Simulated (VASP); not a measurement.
## GeSb2Te4: pressure against volume, fitted and tested on a withheld row

System: GeSb2Te4, 1 Ge, 2 Sb and 4 Te in the cell, space group R3m. From the study “A VASP study of GeSb2Te4 (r2SCAN + rVV10): structure first, properties next”.

Method: r2SCAN with rVV10; plane waves and PAW (Ge_d, Sb, Te) (VASP 6.6.1). Settings shared by all rows: PAW datasets (Ge_d, Sb, Te), PAW release PBE 64, 6×6×6 k-mesh, ENCUT 410 eV, ISMEAR 0, SIGMA 0.05 eV. Spin-orbit coupling is left out, and with elements this heavy it would split and shift bands near the edges, and it can change the kind of a small gap. No search among competing phases was made, and a listed structure need not be the one stable at ambient conditions. All values are for a static lattice at zero temperature.

Each row is one run; the cell is scaled evenly and the fractional positions agree within 0.0002.

The table, with one value held back:

| volume (Å³/atom) | pressure (GPa) |
| --- | --- |
| 29.349 | 3.820 |
| 29.974 | ? |
| 30.598 | 1.140 |
| 31.223 | 0.002 |
| 31.847 | -1.018 |
| 32.471 | -1.930 |
| 33.096 | -2.746 |

What pressure should the row at volume = 29.974 Å³/atom hold? Fit a suitable law to the other rows.

**Law.** The bulk modulus is B = −dP/d ln V, and it changes with volume, so the pressure is fitted as a parabola in u = ln(V/31.223). In symbols, P = c0 + c1 u + c2 u², with pressure in GPa.

**Fit.** Least squares on 6 rows gives c0 = 0.0020244, c1 = -54.1523 and c2 = 121.083.

```
volume (Å³/atom)          u  computed      fit  computed − fit
          29.349  -0.061897     3.820   3.8178          0.0022
          30.598   -0.02022     1.140   1.1465         -0.0065
          31.223          0     0.002   0.0020          0.0000
          31.847   0.019788    -1.018  -1.0221          0.0041
          32.471   0.039192    -1.930  -1.9343          0.0043
          33.096   0.058257    -2.746  -2.7418         -0.0042
```

At V = 31.223, where u = 0, the slope gives B = −dP/d ln V = 54.2 GPa. The fit crosses zero pressure at u = 3.7e-5, V = 31.22 Å³/atom.

Shape and fractional positions are held, so this modulus can lie above that of a cell free to relax.

**Prediction.** At volume = 29.974 Å³/atom, u = -0.040825, so the law predicts 2.4146 GPa. The computed value is 2.407 GPa, 0.0076 below the prediction (0.3 % of it). The row lies between fitted rows, so this is an interpolation. The miss is 1.8 times the rms residual of the fit, 0.0041.

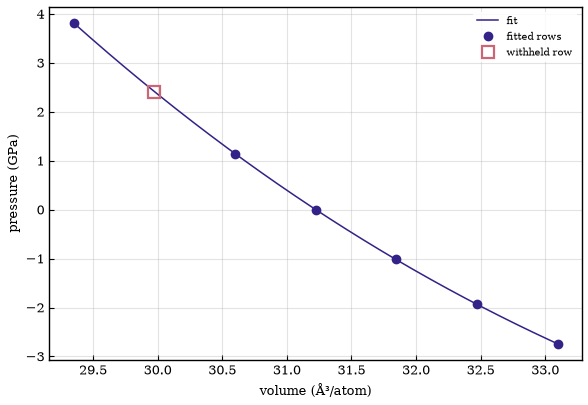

The rows, the fitted law and the withheld row.

Wall times in the study that this comes from, which may hold more runs than are used here (VASP, SCF, r2SCAN+rVV10, GeSb2Te4, 7 atoms, k-mesh 6×6×6, cutoff 410 eV): 7 runs, 2.5 to 3.8 min each, on 4 MPI ranks of Intel Xeon 6975P-C (Granite Rapids), shared host.

[Lines on the potential files, build, host, timing and source positions are cut from VASP's logs without a mark.]

[Logs are printed without paths, hosts, clocks, repeated set-up lines and the standing remarks that a program may print on its own settings, such as how far it seeks lower states.]

[Hosts, paths, dates, database ids (printed as entryN), source tags and the programs' standing remarks are cut or masked in the printed files.]

[A measured line is paired with the nearest computed mode of its activity, which favours agreement.]

[In band tables of VASP the shares of atoms and orbitals are scaled to a sum of 1 inside the atoms' spheres.]
